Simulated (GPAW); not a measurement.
# SnO: G0W0 with GPAW, start to end, part 2 of 2

How does a plane-wave GW calculation on SnO run from the first input to the gap?

GPAW 26.7.0; LDA and many-body steps on it, plane waves. Known limits of the many-body steps: not at the basis limit; no spin-orbit coupling.

So far. Step 3 (Bands along the symmetry lines): The gap is 2.779 eV, +0.006 eV from the run before at this level. Step 4 (Empty states on the mesh, 10×10×1 mesh, 321 bands): On this mesh the gap is 2.773 eV.

## (5) Screening and self-energy, 10×10×1 mesh, 144 bands, screening to 48 eV

Now the one-shot GW correction: screening in the RPA, then the self-energy of the levels asked for.

This step: G0W0 on LDA, plane waves, PAW.

run.py

```python
import json
import numpy as np
from gpaw.mpi import world
from gpaw.response.g0w0 import G0W0

gw = G0W0('full.gpw',
    filename='gw',
    kpts=[0, 5],
    bands=(18, 22),
    ecut=48,
    nbands=144,
    truncation='2D',
    integrate_gamma='sphere',
    q0_correction=True,
    frequencies={'type': 'nonlinear', 'domega0': 0.15, 'omega2': 15.0},
    eta=0.1,
    nblocksmax=True)
gw.calculate()
res = {mode: {k: v for k, v in r.items() if k != 'sigma_eskwn'}
       for mode, r in gw.all_results.items()}

if world.rank == 0:
    with open('result.json', 'w') as f:
        json.dump(res, f, default=lambda x: x.tolist())
```

On the command line:

```
$ mpirun -n 4 gpaw python run.py
```

Numbers of over 12 decimals in the logs are rounded to 6 here.

The program printed:

```text
Using integrator: PointIntegrator
NonLinearFrequencyDescriptor(from 0.000 to 66.134 eV, 157 points)
Nonperiodic BCs:  [False False  True]
Using integrator: PointIntegrator
NonLinearFrequencyDescriptor(from 0.000 to 66.134 eV, 157 points)
Nonperiodic BCs:  [False False  True]
Applying analytical 2D correction to W:
    Evaluating Gamma point contribution to W on a 11x11x1 grid
  ___  _ _ _
 |   || | | |
 | | || | | |
 |__ ||_____|
 |___|

BZ k-points: Symmetries present (total): 8

  [... matrices ...]
100 k-points: 10 x 10 x 1 Monkhorst-Pack grid + [1/20,1/20,0.000000]
21 k-points in the irreducible part of the Brillouin zone
       k-points in crystal coordinates                weights
   0:     0.00000000    0.00000000    0.00000000          1/100
   1:     0.10000000    0.00000000    0.00000000          4/100
   2:     0.10000000    0.10000000    0.00000000          4/100
   3:     0.20000000    0.00000000    0.00000000          4/100
   4:     0.20000000    0.10000000    0.00000000          8/100
   5:     0.20000000    0.20000000    0.00000000          4/100
   6:     0.30000000    0.00000000    0.00000000          4/100
   7:     0.30000000    0.10000000    0.00000000          8/100
   8:     0.30000000    0.20000000    0.00000000          8/100
   9:     0.30000000    0.30000000    0.00000000          4/100
          ...
  20:     0.50000000    0.50000000    0.00000000          1/100

Distributing spins, k-points and bands (1 x 2 x 4) over 1 process
Number of blocks: 4

Quasi particle states:
k-points (IBZ indices): [0, 5]
Band range: (18, 22)
  [... matrices ...]
Computational parameters:
Plane wave cut-off: 48 eV
Number of bands: 144
Coulomb cutoff: 2D
Broadening: 0.1 eV

fxc modes: GW
Kernel: RPA
Using full-frequency real axis integration
Summing all q:

Calculating screened Coulomb potential
2D Coulomb truncation
NonLinearFrequencyDescriptor(from 0.000 to 66.134 eV, 157 points)
Removing empty qpoint cache files...

Calculating chi0 body with:
    Ground state adapter containing:
    Number of spins: 1
    Number of kpoints: 100
    Number of irreducible kpoints: 21
    Number of completely occupied states: 20
    Number of partially occupied states: 20
    Occupied states memory: 14.0625 M / cpu

    Linear response parametrization:
    q_c: [1.3877787807814457e-17, 1.3877787807814457e-17, 0.0]
    Number of frequency points: 157
    Planewave cutoff: 48.0
    Number of bands: 144
    Number of planewaves: 131
    Broadening (eta): 0.1
    comm.size: 4
    kncomm.size: 1
    blockcomm.size: 4

    Memory estimate of potentially large arrays:
        chi0_wGG: 10.277851 M / cpu
Integrating chi0 body.

Symmetries of q_c:
    Direct symmetries (Uq -> q): 8
    Indirect symmetries (TUq -> q): 8
In total 16 allowed symmetries.

  [... matrices ...]
21 groups of equivalent kpoints. 79.0% reduction.

Integral kind: spectral function
Integrating chi0 head and wings.

Symmetries of q_c:
    Direct symmetries (Uq -> q): 8
    Indirect symmetries (TUq -> q): 8
In total 16 allowed symmetries.

  [... matrices ...]
21 groups of equivalent kpoints. 79.0% reduction.

Integral kind: spectral function wings
1546.032204s |

Calculating chi0 body with:
    Ground state adapter containing:
    Number of spins: 1
    Number of kpoints: 100
    Number of irreducible kpoints: 21
    Number of completely occupied states: 20
    Number of partially occupied states: 20
[... the further q-points ...]

Results:
f:      Occupation numbers
eps:     KS-eigenvalues [eV]
vxc:     KS vxc [eV]
exx:     Exact exchange [eV]
sigma:   Self-energies [eV]
dsigma:  Self-energy derivatives
Z:       Renormalization factors
qp:      QP-energies [eV]

k-point 0 (0): (0.000, 0.000, 0.000)                GW
band       f     eps     vxc     exx   sigma  dsigma       Z      qp
                                                                   GW
  18   1.000  -3.645 -20.935 -25.832   4.451  -0.371   0.729  -3.971
  19   1.000  -1.680 -15.946 -18.845   2.156  -0.312   0.762  -2.246
  20   0.000   1.141 -12.401  -7.516  -2.751  -0.219   0.820   2.890
  21   0.000   1.384 -11.308  -7.316  -2.411  -0.210   0.827   2.692

k-point 1 (5): (0.200, 0.200, 0.000)                GW
band       f     eps     vxc     exx   sigma  dsigma       Z      qp
                                                                   GW
  18   1.000  -3.332 -21.344 -26.193   4.432  -0.366   0.732  -3.637
  19   1.000  -1.632 -16.256 -18.947   2.036  -0.304   0.767  -2.135
  20   0.000   2.132 -11.138  -6.590  -2.737  -0.248   0.801   3.582
  21   0.000   2.575 -12.726  -8.091  -2.554  -0.249   0.801   4.242
```

Wall time 14 min (4 MPI ranks of Arm Neoverse V1, shared host); peak memory 3.9 GiB; 56 min of CPU time.

Numbers from this step:

* G0W0 gap on the points computed: 4.826 eV
* least direct G0W0 gap on the computed points: 4.938 eV
* Z at the valence top: 0.7670
* Z at the conduction bottom: 0.8266
* starting gap on the mesh: 2.773 eV
* k of the valence top: 0.2, 0.2, 0
* k of the conduction bottom: 0, 0, 0

The gap on the mesh goes from 2.77 eV to 4.83 eV, a correction of +2.05 eV.

Limits: finite bands, cutoff and mesh; no spin-orbit coupling. v1 is the top filled band, c1 the lowest empty one. Levels before and after the correction, in eV, zero at the valence-band top of each column:

```tsv
	conduction bottom	valence top
Kohn-Sham	2.77	0.00
G0W0	4.83	0.00
```

```tsv
	level	energy (eV)
Kohn-Sham	Γ v2	-2.013
Kohn-Sham	Γ v1	-0.048
Kohn-Sham	Γ c1	2.773
Kohn-Sham	Γ c2	3.016
Kohn-Sham	(0.2 0.2 0) v2	-1.700
Kohn-Sham	(0.2 0.2 0) v1	0.000
Kohn-Sham	(0.2 0.2 0) c1	3.764
Kohn-Sham	(0.2 0.2 0) c2	4.207
G0W0	Γ v2	-1.836
G0W0	Γ v1	-0.111
G0W0	Γ c1	5.025
G0W0	Γ c2	4.826
G0W0	(0.2 0.2 0) v2	-1.503
G0W0	(0.2 0.2 0) v1	0.000
G0W0	(0.2 0.2 0) c1	5.717
G0W0	(0.2 0.2 0) c2	6.377
```

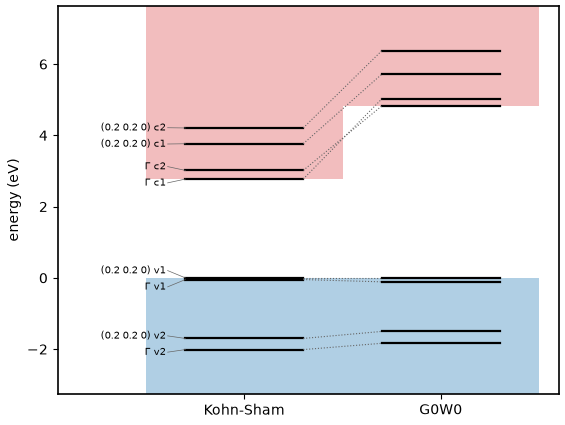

Levels before and after the correction. Shaded: valence and conduction bands.

## (6) Where the time went

Times are wall times on 4 MPI ranks of Arm Neoverse V1, shared host, good to a factor of about two.

```tsv
step	time	share	memory (GiB)
ground state	26 s	2 %	0.92
bands along the symmetry lines	30 s	2 %	1.1
empty states on the mesh	12 min	45 %	2.2
screening and self-energy	14 min	52 %	3.9
```

## (7) Summary of results

* LDA gap: 2.77 eV, indirect (only 48 meV under the direct gap)
* G0W0 gap on the mesh: 4.83 eV
* GW settings: 10×10×1 mesh, 144 bands, screening to 48 eV, full frequency, Hilbert transform
* known limits: not at the basis limit; no spin-orbit coupling

What this shows: G0W0 moves the gap on the mesh from 2.77 eV to 4.83 eV (+2.05 eV), with Z of 0.77 and 0.83 at the edges. Only 2 of the mesh's irreducible points were corrected, so a valley elsewhere could overtake. Bands and cutoff are finite, so the gap is not at the basis limit. The miss can reach some tenths of an eV and take either sign; the mesh is an error of its own. These stock PAW sets were not made for GW. In the G0W0 run levels were corrected at 2 k points alone, so a gap called «on the mesh» is the least over those, and an edge elsewhere would be missed. The many-body steps are scalar-relativistic: spin-orbit coupling is not in them.

[Paths, hosts, dates, memory and timing lines, banners, echoed tables and standing remarks are left out of the program output.]

[Logs are printed without paths, hosts, clocks, repeated set-up lines and the standing remarks that a program may print on its own settings, such as how far it seeks lower states.]

[Runs of the session that timed out or met a known fault of the program may be left out.]

[Hosts, paths, dates, database ids (printed as entryN), source tags and the programs' standing remarks are cut or masked in the printed files.]
